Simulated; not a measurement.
# SiC (P6_3mc): Bi_Si, q = +1

Aim: the structure, spin and electronic states of Bi_Si in SiC (P6_3mc) with charge +1. The model is a cell of 108 host atoms with 1 Si taken out and 1 Bi put in.

Method: plane-wave PAW DFT, r2SCAN; relaxation and single points of a defect supercell at fixed charge in a uniform background.

## 1. Set-up

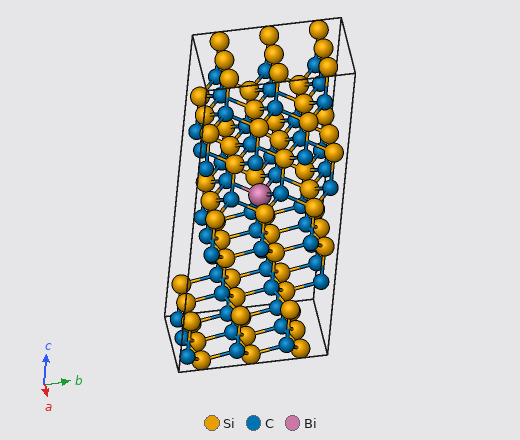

Start, viewed slightly off an axis; silicon orange, carbon blue, bismuth pink. Some periodic images of atoms are drawn too.

The cell holds 108 atoms: 53 Si, 54 C and 1 Bi. Its edges and angles: a = 9.236 Å, b = 9.236 Å, c = 15.108 Å, α = 90.0°, β = 90.0°, γ = 120.0°. It derives from SiC (space group P6_3mc). Nearest the centre at fractional (0.667, 0.667, 0.500): Bi101 at 0.00 Å, C71 at 1.89 Å, C107 at 1.89 Å, C59 at 1.89 Å, C104 at 1.89 Å, Si77 at 3.08 Å, Si53 at 3.08 Å, Si5 at 3.08 Å. The cell carries charge +1.

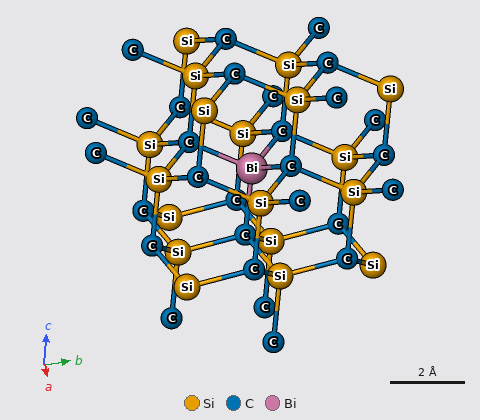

The atoms within 5 Å of the centre.

Known beforehand: the electronic dielectric constant, (7.09, 7.09, 7.35), and the static one, (10.43, 10.43, 10.95), computed on the host (DFPT, PBEsol, on the r2SCAN cell), and a cell off the functional's own equilibrium shifts the ionic part.

The cell's shortest repeat is 9.2 Å.

## 2. Relaxation, r2SCAN

Each atom starts 0.05 Å or so off its site in a random direction: a symmetric start keeps its symmetry, and would miss off-centre moves and Jahn–Teller distortions. Forces are taken at one point at (¼, ¼, ¼). The cell holds 1 electron fewer than the neutral one, with a uniform background that keeps it neutral on the whole.

qp1.relax/input.yaml

```yaml
crystal:
  lattice:
    - [9.23599493, 0.0, 0.0]
    - [-4.61799746, 7.99860624, 0.0]
    - [0.0, 0.0, 15.1078644]
  atoms:
    - { symbol: Si, position: [0.11111111, 0.22222222, 0.8329854] }
    - { symbol: Si, position: [0.22222222, 0.11111111, 0.3329854] }
[... 2 atom lines left out ...]
    - { symbol: Si, position: [0.0, 0.0, 0.49972248] }
[... 2 atom lines left out ...]
    - { symbol: C, position: [0.0, 0.0, 0.37436694] }
[... 2 atom lines left out ...]
    - { symbol: C, position: [0.22222222, 0.11111111, 0.54152848] }
[... 2 atom lines left out ...]
    - { symbol: Si, position: [0.22222222, 0.44444444, 0.3329854] }
    - { symbol: Si, position: [0.22222222, 0.44444444, 0.66650102] }
[... 7 atom lines left out ...]
    - { symbol: C, position: [0.22222222, 0.44444444, 0.54152848] }
[... 5 atom lines left out ...]
    - { symbol: Si, position: [0.0, 0.66666667, 0.49972248] }
[... 2 atom lines left out ...]
    - { symbol: C, position: [0.0, 0.66666667, 0.37436694] }
    - { symbol: C, position: [0.11111111, 0.88888889, 0.70799668] }
[... 1 atom line left out ...]
    - { symbol: C, position: [0.22222222, 0.77777778, 0.54152848] }
[... 5 atom lines left out ...]
    - { symbol: Si, position: [0.33333333, 0.0, 0.49972248] }
[... 3 atom lines left out ...]
    - { symbol: C, position: [0.44444444, 0.22222222, 0.70799668] }
[... 1 atom line left out ...]
    - { symbol: C, position: [0.55555556, 0.11111111, 0.54152848] }
[... 2 atom lines left out ...]
    - { symbol: Si, position: [0.55555556, 0.44444444, 0.3329854] }
    - { symbol: Si, position: [0.55555556, 0.44444444, 0.66650102] }
[... 1 atom line left out ...]
    - { symbol: Si, position: [0.33333333, 0.33333333, 0.49972248] }
[... 2 atom lines left out ...]
    - { symbol: C, position: [0.33333333, 0.33333333, 0.37436694] }
    - { symbol: C, position: [0.44444444, 0.55555556, 0.70799668] }
    - { symbol: C, position: [0.55555556, 0.44444444, 0.20799668] }
    - { symbol: C, position: [0.55555556, 0.44444444, 0.54152848] }
[... 2 atom lines left out ...]
    - { symbol: Si, position: [0.55555556, 0.77777778, 0.3329854] }
    - { symbol: Si, position: [0.55555556, 0.77777778, 0.66650102] }
[... 1 atom line left out ...]
    - { symbol: Si, position: [0.33333333, 0.66666667, 0.49972248] }
[... 2 atom lines left out ...]
    - { symbol: C, position: [0.33333333, 0.66666667, 0.37436694] }
    - { symbol: C, position: [0.44444444, 0.88888889, 0.70799668] }
    - { symbol: C, position: [0.55555556, 0.77777778, 0.20799668] }
    - { symbol: C, position: [0.55555556, 0.77777778, 0.54152848] }
[... 2 atom lines left out ...]
    - { symbol: Si, position: [0.88888889, 0.11111111, 0.3329854] }
    - { symbol: Si, position: [0.88888889, 0.11111111, 0.66650102] }
[... 1 atom line left out ...]
    - { symbol: Si, position: [0.66666667, 0.0, 0.49972248] }
[... 2 atom lines left out ...]
    - { symbol: C, position: [0.66666667, 0.0, 0.37436694] }
[... 2 atom lines left out ...]
    - { symbol: C, position: [0.88888889, 0.11111111, 0.54152848] }
[... 2 atom lines left out ...]
    - { symbol: Si, position: [0.88888889, 0.44444444, 0.3329854] }
    - { symbol: Si, position: [0.88888889, 0.44444444, 0.66650102] }
[... 1 atom line left out ...]
    - { symbol: Si, position: [0.66666667, 0.33333333, 0.49972248] }
[... 2 atom lines left out ...]
    - { symbol: C, position: [0.66666667, 0.33333333, 0.37436694] }
    - { symbol: C, position: [0.77777778, 0.55555556, 0.70799668] }
[... 1 atom line left out ...]
    - { symbol: C, position: [0.88888889, 0.44444444, 0.54152848] }
[... 2 atom lines left out ...]
    - { symbol: Si, position: [0.88888889, 0.77777778, 0.3329854] }
    - { symbol: Si, position: [0.88888889, 0.77777778, 0.66650102] }
[... 1 atom line left out ...]
    - { symbol: Bi, position: [0.66666667, 0.66666667, 0.49972248] }
[... 2 atom lines left out ...]
    - { symbol: C, position: [0.66666667, 0.66666667, 0.37436694] }
    - { symbol: C, position: [0.77777778, 0.88888889, 0.70799668] }
    - { symbol: C, position: [0.88888889, 0.77777778, 0.20799668] }
    - { symbol: C, position: [0.88888889, 0.77777778, 0.54152848] }
    - { symbol: C, position: [0.77777778, 0.88888889, 0.04152848] }
  host:
    repeats: [3, 3, 1]
    atoms:
      - { symbol: Si, position: [0.33333333, 0.66666667, 0.8329854] }
      - { symbol: Si, position: [0.66666667, 0.33333333, 0.3329854] }
      # ... 10 more atoms of the perfect host
total_charge: 1
basis:
  ecutwfc: 500
  xc_grid: 2
hamiltonian:
  xc: r2scan
  pseudopotentials: { kind: paw, paw: { folder: soft_1 } }
kpoints:
  mp_grid: { grid: [1, 1, 1], shift: [0.25, 0.25, 0.25] }
scf:
  occupations: { method: fixed }
  max_iter: 80
output:
  forces: true
  charged_corrections:
    epsilon: [7.09, 7.09, 7.35]
    static_epsilon: [10.43, 10.43, 10.95]
    defect_position: [0.666667, 0.666667, 0.499722]
relax:
  f_tol: 0.02
  max_steps: 80
  random_displacement: { amplitude: 0.05, seed: 599 }
checkpoint:
  write: "../qp1.relax.run"
  compress: false
  write_wavefunctions: true
  write_every: 100000
```

Run with:

```sh
> dft run input.yaml --threads 4 --pin off --max-ram 15073MiB --backend cpu --events-out ev --progress --plain --runs-dir out
```

Numbers of over 12 decimals in the logs are rounded to 6 here.

The log of the run:

```text
[... repeated set-up lines and file paths are left out, and long positions are rounded to six places ...]
Engine: dft, aarch64-unknown-linux-gnu
Pseudopotentials: kind: paw
Pseudopotential: Si, paw, valence charge 4, recommended cutoff 500 eV (meta_gga), soft_1/Si.paw
Pseudopotential: C, paw, valence charge 4, recommended cutoff 500 eV (meta_gga), soft_1/C.paw
Pseudopotential: Bi, paw, valence charge 15, recommended cutoff 500 eV (meta_gga), soft_1/Bi.paw
Functional definition: r2SCAN
  parameter k0 = 0.174
  parameter k1 = 0.065
  parameter a1 = 4.9479
  exchange = r2scan_x(k0 = k0, k1 = k1, a1 = a1)
  correlation = r2scan_c
Crystal: 108 atoms, lattice volume = 1116.095 Å³
Basis set: ecut = 500 eV, 28399 PW (Γ), exchange–correlation on 144×144×240 points (8 copies of the dense FFT grid, shifted against one another)
Bands: 329, of which v1, the nominal top of the filled ones, is band 221 counted from 1 (220 counted from 0)
Symmetry: 1 space group operations
k-points: 1
Non-local potential: Si, projectors of the file, l = 0: 2, l = 1: 2, l = 2: 1
Non-local potential: C, projectors of the file, l = 0: 2, l = 1: 2, l = 2: 1
Non-local potential: Bi, projectors of the file, l = 0: 2, l = 1: 2, l = 2: 2, l = 3: 1
PAW form: soft (Blöchl's): semilocal exchange-correlation on the pseudo side does not see the compensation charge
PAW frozen core: Si, regenerated for the run's functional (the file was generated under x = pbe(κ = 0.804, μ = 0.219515), c = pbe(β = 0.066725))
PAW frozen core: C, regenerated for the run's functional (the file was generated under x = pbe(κ = 0.804, μ = 0.219515), c = pbe(β = 0.066725))
PAW frozen core: Bi, regenerated for the run's functional (the file was generated under x = pbe(κ = 0.804, μ = 0.219515), c = pbe(β = 0.066725))
PAW one-centre angular grid: Si, 302 points (default); XC on 160 Gauss nodes
PAW one-centre angular grid: C, 302 points (default); XC on 219 of its mesh's 2255 points in the sphere
PAW one-centre angular grid: Bi, 590 points (default); XC on 160 Gauss nodes
Initial density: superposition of atomic densities (chi_scale 0.1, normalization cell, long waves kept (reshape's long-wave potential 0.05 eV rms))
Initial wavefunctions: pseudopotential atomic-orbital guess
Functional: x = r2scan, c = r2scan; τ floored in thin density (d = 2e-4 eV/Å³)
SCF iter   1: F=—  HF=-59969.210171 eV  |F-HF|=—  |Δ(HF+E_count)|=         —  Δρ=1.34e-1  dr2=2.48e2  dr2_τ=2.82e1  ethr=3.10e-3  ⟨swp⟩=5.0  Hψ=1121  notcnv=0  defer=104
preconditioner: auto → Resta (q_TF=auto, 2.338 Å⁻¹)  ε∞=3.8  [insulator: Δε(μ)=4.350 eV  Ē_g=14.061 eV  n_scr=244 (ndim 8)  ℏωp=23.4 eV  f_vac=0.000  ε∞_Penn≈3.8]
SCF iter   2: F=—  HF=-59906.535150 eV  |F-HF|=—  |Δ(HF+E_count)|=    6.27e1  Δρ=4.91e-2  dr2=2.53e1  dr2_τ=2.85e0  ethr=3.10e-3  ⟨swp⟩=3.0  Hψ=683  notcnv=0  defer=104
SCF iter   3: F=—  HF=-59908.087492 eV  |F-HF|=—  |Δ(HF+E_count)|=    1.55e0  Δρ=1.88e-2  dr2=2.61e0  dr2_τ=8.62e-2  ethr=3.10e-3  ⟨swp⟩=2.0  Hψ=446  notcnv=0  defer=104
SCF iter   4: F=—  HF=-59908.571875 eV  |F-HF|=—  |Δ(HF+E_count)|=   4.84e-1  Δρ=1.73e-3  dr2=2.28e-2  dr2_τ=2.78e-3  ethr=5.90e-4  ⟨swp⟩=3.0  Hψ=449  notcnv=0  defer=106
SCF iter   5: F=—  HF=-59908.574568 eV  |F-HF|=—  |Δ(HF+E_count)|=   2.69e-3  Δρ=4.44e-4  dr2=2.69e-3  dr2_τ=2.53e-4  ethr=5.16e-6  ⟨swp⟩=3.0  Hψ=446  notcnv=0  defer=106
SCF iter   6: F=—  HF=-59908.574321 eV  |F-HF|=—  |Δ(HF+E_count)|=   2.47e-4  Δρ=1.31e-4  dr2=2.35e-4  dr2_τ=2.64e-5  ethr=6.09e-7  ⟨swp⟩=2.0  Hψ=545  notcnv=0  defer=106
SCF iter   7: F=-59908.574318 eV  HF=-59908.574317 eV  |F-HF|=9.72e-7  |Δ(HF+E_count)|=   4.46e-6  Δρ=3.20e-5  dr2=8.98e-6  dr2_τ=6.72e-7  ethr=2.26e-9  ⟨swp⟩=4.0  Hψ=1379  notcnv=0
SCF 1 converged in 7 iterations: F = -59908.574318 eV  dr2 = 8.98e-6
  greatest PAW one-centre occupation: 0.988 electrons in one spin orbital (limit 2), on the Bi atom at site 100 (counted from 0), in its partial waves of l = 2
relax step   1: F+E_penalty+E_count = -59908.57431752 eV  Δ(F+E_penalty+E_count) = +0.000e0 eV  max|allowed force component| = 1.022e1 eV/Å  Δτ_max = 0.0000 Å  (7 SCF iters, dr2 threshold 1.00e-5 eV, accepted)
[... the SCF cycles and remarks between the steps are left out from here to the last step ...]
relax step   2: F+E_penalty+E_count = -59914.62177952 eV  Δ(F+E_penalty+E_count) = -6.047e0 eV  max|allowed force component| = 2.260e0 eV/Å  Δτ_max = 0.1981 Å  (6 SCF iters, dr2 threshold 1.00e-4 eV, accepted)
relax step   3: F+E_penalty+E_count = -59915.82334247 eV  Δ(F+E_penalty+E_count) = -1.202e0 eV  max|allowed force component| = 2.998e-1 eV/Å  Δτ_max = 0.0684 Å  (6 SCF iters, dr2 threshold 1.00e-4 eV, accepted)
relax step   4: F+E_penalty+E_count = -59915.83295973 eV  Δ(F+E_penalty+E_count) = -9.617e-3 eV  max|allowed force component| = 4.096e-2 eV/Å  Δτ_max = 0.0195 Å  (5 SCF iters, dr2 threshold 5.62e-6 eV, accepted)
SCF iter   1: F=—  HF=-59915.833794 eV  |F-HF|=—  |Δ(HF+E_count)|=         —  Δρ=1.68e-4  dr2=3.07e-4  dr2_τ=3.26e-4  ethr=8.83e-7  ⟨swp⟩=5.0  Hψ=624  notcnv=0  defer=106
SCF iter   2: F=—  HF=-59915.833832 eV  |F-HF|=—  |Δ(HF+E_count)|=   3.74e-5  Δρ=9.10e-5  dr2=8.46e-5  dr2_τ=8.72e-7  ethr=6.96e-8  ⟨swp⟩=2.0  Hψ=495  notcnv=0  defer=106
SCF iter   3: F=—  HF=-59915.833375 eV  |F-HF|=—  |Δ(HF+E_count)|=   4.57e-4  Δρ=1.61e-5  dr2=2.08e-6  dr2_τ=2.78e-7  ethr=1.91e-8  ⟨swp⟩=2.0  Hψ=433  notcnv=0  defer=103
SCF iter   4: F=—  HF=-59915.833375 eV  |F-HF|=—  |Δ(HF+E_count)|=   6.52e-7  Δρ=4.78e-6  dr2=1.73e-7  dr2_τ=8.08e-9  ethr=4.71e-10  ⟨swp⟩=2.0  Hψ=448  notcnv=0  defer=103
SCF iter   5: F=-59915.833375 eV  HF=-59915.833375 eV  |F-HF|=1.12e-8  |Δ(HF+E_count)|=   9.60e-8  Δρ=1.20e-6  dr2=2.09e-8  dr2_τ=2.50e-9  ethr=2.26e-11  ⟨swp⟩=4.0  Hψ=937  notcnv=0
SCF 5 converged in 5 iterations: F = -59915.833375 eV  dr2 = 2.09e-8
relax step   5: F+E_penalty+E_count = -59915.83337525 eV  Δ(F+E_penalty+E_count) = -4.155e-4 eV  max|allowed force component| = 1.578e-2 eV/Å  Δτ_max = 0.0023 Å  (5 SCF iters, accepted)
NSCF: frozen V_eff on 1 k-points
the band table was solved once a step of the walk had ended and its energy, with any forces and stress, was formed, with the checks that follow a solve (1750 applications of the Hamiltonian). They found nothing against the state; [...]
iter 1 solved again at ethr=4.76e-12 eV; its pass at ethr=3.10e-3 eV (dr2=2.10e-8 eV) is discarded
SCF iter   1: F=—  HF=-59915.833375 eV  |F-HF|=—  |Δ(HF+E_count)|=         —  Δρ=1.20e-6  dr2=2.10e-8  dr2_τ=2.50e-9  ethr=4.76e-12  ⟨swp⟩=1.0  Hψ=915  notcnv=0
SCF iter   2: F=-59915.833375 eV  HF=-59915.833375 eV  |F-HF|=1.11e-9  |Δ(HF+E_count)|=   2.11e-9  Δρ=4.31e-7  dr2=1.71e-9  dr2_τ=2.87e-10  ethr=4.75e-12  ⟨swp⟩=3.0  Hψ=770  notcnv=0
SCF 6 converged in 2 iterations: F = -59915.833375 eV  dr2 = 1.71e-9
NSCF: frozen V_eff on 1 k-points
the band table was solved once a step of the walk had ended and its energy, with any forces and stress, was formed, with the checks that follow a solve (1052 applications of the Hamiltonian). They found nothing against the state; [...]
SCF converged after 2 iterations
Free energy (F): -59915.833375 eV
Harris-Foulkes:  -59915.833375 eV  (|F-HF|=1.11e-9)
Internal energy: -59915.833375 eV  (E = F + TS)
E sigma→0 (E₀):  -59915.833375 eV
Fermi energy:    9.366008 eV
--- Per-component energies (eV) ---
  E_band       = 1317.285812
  E_kinetic    = 7425.837872
  E_local      = -6741.568681  (includes V_loc(G=0)·N_el)
  E_nonlocal   = 2770.507959
  E_hartree    = 2408.996481
  E_xc         = -5559.807749
  E_vxc        = -6443.340179  (∫ρ·V_xc dr)
  E_paw        = -43649.881696  (= ΣΔE_a)
  E_vpaw       = -814.253378  (= ΣTr[D̂ρ^β])
  E_aug_tail   = 0.000917  (compensation charges beyond the density's cutoff)
  E_vtau       = 302.108296  (kinetic-family band-sum trace: ∫τ·v_τ [+ j·A + Jᵃ·Aᵃ] dr)
  E_ewald      = -16565.405097
  E_core_change = -4.513382  (= ΣΔE_core)
  E_smearing   = -0.000000  (= −TS)
  E_closure    = -0.000000  (closes the sum)
  E_deformation_potential = 18.317105  (in the stress; not in F)
  Σ components = -59915.833375   (vs F -59915.833375, Δ=0.00e0)
--- Forces (eV/Å), atoms counted from 1 ---
  atom   1  Si    -0.00323550    -0.00109414     0.00103342
  atom   2  Si    -0.00085143     0.00014179    -0.00257115
  [... 2 atoms left out ...]
  atom   5  Si    -0.00010419    -0.00202183    -0.00202049
  [... 47 atoms left out ...]
  atom  53  Si    -0.00022553    -0.00052571    -0.00111861
  [... 5 atoms left out ...]
  atom  59  C      0.00175134     0.00007611     0.00030532
  [... 5 atoms left out ...]
  atom  65  Si    -0.00201049    -0.00048504    -0.00009948
  [... 5 atoms left out ...]
  atom  71  C     -0.00332929     0.00132070    -0.00235723
  [... 5 atoms left out ...]
  atom  77  Si    -0.00120455     0.00170484    -0.00197211
  [... 11 atoms left out ...]
  atom  89  Si    -0.00114829     0.00324702    -0.00385490
  [... 11 atoms left out ...]
  atom 101  Bi     0.01576293    -0.01002813    -0.01544723
  [... 2 atoms left out ...]
  atom 104  C      0.00014513     0.00132001     0.00423756
  [... 2 atoms left out ...]
  atom 107  C      0.00150587     0.00014753    -0.00126791
  [... 1 atom left out ...]
  max |Σ_I F_I| component: 3.48e-2 eV/Å
--- Charged-cell corrections in eV (Makov–Payne, q = +1.000 e, ε = [10.430, 10.430, 10.950]) ---
  F (periodic)     = -59915.833375  (uncorrected; the corrections below are reported, never added to it)
  E_corr1          = +0.166523  (monopole, q²α_M/2ε̄L, of the cell on which ε is isotropic)
  F Makov-Payne    = -59915.666853  (F + E_corr1; no measured alignment; for a localised charge, not one spread in a band: unchecked)
  no potential alignment in this run, which stands beside a crystal: run the host's input off dft write-host-input, and read the two finished runs by dft place-levels (neither reads a slab, a wire or a sheet, whose cell leaves a vacuum)
--- Band table (eV) ---
  k-point 0: bands = ["-14.1107", "-14.1046", "-14.0942", "-13.9214", [... 321 left out ...] "18.3490", "18.3718", "18.3956", "18.4357"]
--- Relaxed structure (5 steps of the walk, 5 accepted, 0 SCFs on fresh bases) ---
  F+E_penalty+E_count = -59915.83337525 eV   max|allowed force component| = 1.578e-2 eV/Å
  atoms:
    - { symbol: Si, position: [0.111281, 0.222109, 0.833112] }
    - { symbol: Si, position: [0.221832, 0.111435, 0.331817] }
    [... 2 atoms left out ...]
    - { symbol: Si, position: [0.005298, 0.006841, 0.499196] }
    [... 47 atoms left out ...]
    - { symbol: Si, position: [0.326639, 0.328181, 0.499171] }
    [... 5 atoms left out ...]
    - { symbol: C, position: [0.539237, 0.415744, 0.547085] }
    [... 5 atoms left out ...]
    - { symbol: Si, position: [0.327597, 0.667533, 0.499423] }
    [... 5 atoms left out ...]
    - { symbol: C, position: [0.542057, 0.791410, 0.547132] }
    [... 5 atoms left out ...]
    - { symbol: Si, position: [0.665904, 0.005849, 0.499435] }
    [... 11 atoms left out ...]
    - { symbol: Si, position: [0.665112, 0.327591, 0.499372] }
    [... 11 atoms left out ...]
    - { symbol: Bi, position: [0.667037, 0.666594, 0.499290] }
    [... 2 atoms left out ...]
    - { symbol: C, position: [0.665712, 0.667416, 0.357688] }
    [... 2 atoms left out ...]
    - { symbol: C, position: [0.917843, 0.794289, 0.547175] }
    [... 1 atom left out ...]
```

Wall time 3 min (4 threads of Arm Neoverse V1, shared host); peak memory 3.1 GiB.

The steps of the relaxation:

| step | energy less that of the first step (eV) | largest force component (eV/Å) |
| --- | --- | --- |
| 1 | 0.0000 | 10.2219 |
| 2 | -6.0475 | 2.2604 |
| 3 | -7.2490 | 0.2998 |
| 4 | -7.2586 | 0.0410 |
| 5 | -7.2591 | 0.0158 |

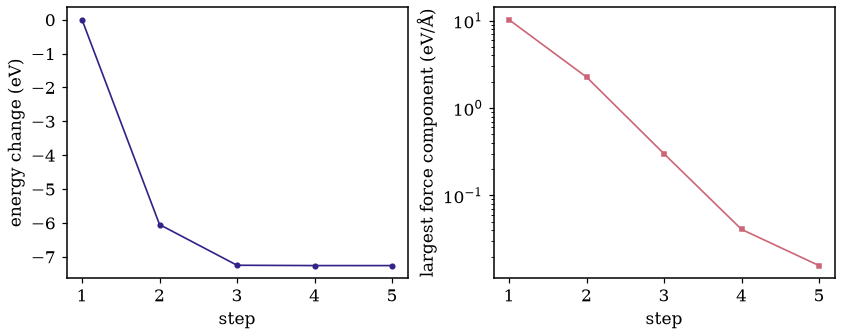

Energy and largest force along the relaxation.

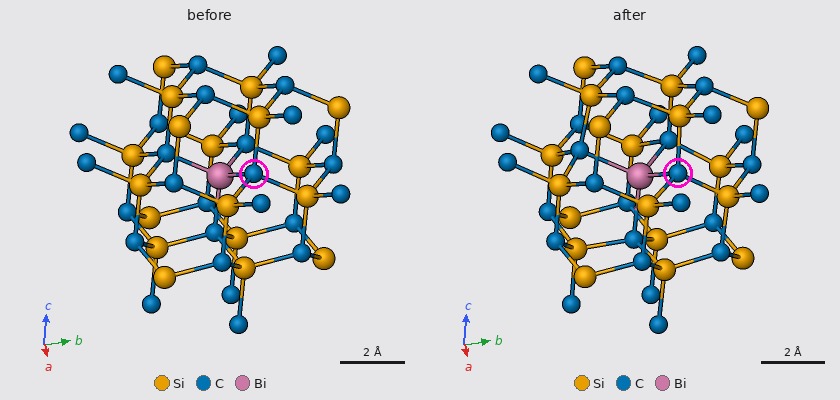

Before and after: the atoms that start within 5 Å of the centre. C107, which moves most, is ringed if it is among them.

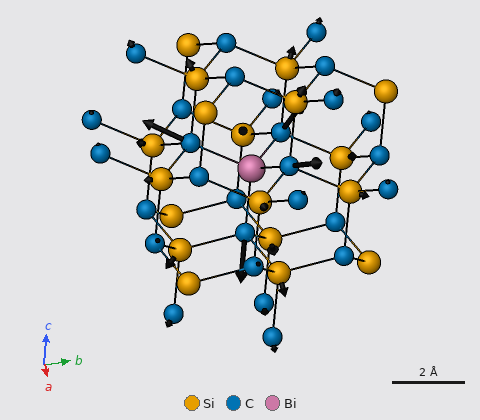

Displacements in the relaxation from the typed sites near the centre, exaggerated, the mean shift taken out; the longest in the cell stands for 0.25 Å.

The atoms that moved most (Å, from the sites as typed, ahead of the random displacement, the mean shift of all atoms taken out):

| atom | dx | dy | dz | length |
| --- | --- | --- | --- | --- |
| C107 | 0.194 | 0.130 | 0.089 | 0.250 |
| C104 | -0.009 | 0.004 | -0.248 | 0.249 |
| C59 | -0.015 | -0.232 | 0.088 | 0.248 |
| C71 | -0.184 | 0.107 | 0.088 | 0.231 |
| Si62 | -0.043 | 0.024 | -0.071 | 0.086 |
| Si50 | -0.008 | -0.041 | -0.073 | 0.083 |
| Si98 | 0.030 | 0.026 | -0.073 | 0.083 |
| Si99 | 0.034 | 0.022 | 0.070 | 0.080 |

The largest force component ends at 0.0158 eV/Å, within the tolerance of 0.02 eV/Å. The energy fell by 7.26 eV, counted from the randomly displaced start.

Neighbours of Bi101 at the end:

| atom | distance (Å) |
| --- | --- |
| C71 | 2.125 |
| C59 | 2.133 |
| C107 | 2.133 |
| C104 | 2.139 |
| Si29 | 3.122 |
| Si89 | 3.122 |
| Si5 | 3.133 |
| Si53 | 3.135 |
| Si77 | 3.139 |
| Si65 | 3.139 |
| Si98 | 3.160 |
| Si50 | 3.162 |
| Si99 | 3.163 |
| Si51 | 3.164 |
| Si63 | 3.164 |
| Si62 | 3.171 |

(Part 1 of 2 ends here.)

[Logs are printed without paths, hosts, clocks, repeated set-up lines and the standing remarks that a program may print on its own settings, such as how far it seeks lower states.]

[Hosts, paths, dates, database ids (printed as entryN), source tags and the programs' standing remarks are cut or masked in the printed files.]

[A defect's name tells the site on which it was built; relaxed atoms can leave that site.]

[For some hosts the program warned that the k-mesh of the response run may be too coarse for force constants and the static dielectric constant; such warnings are not shown here.]
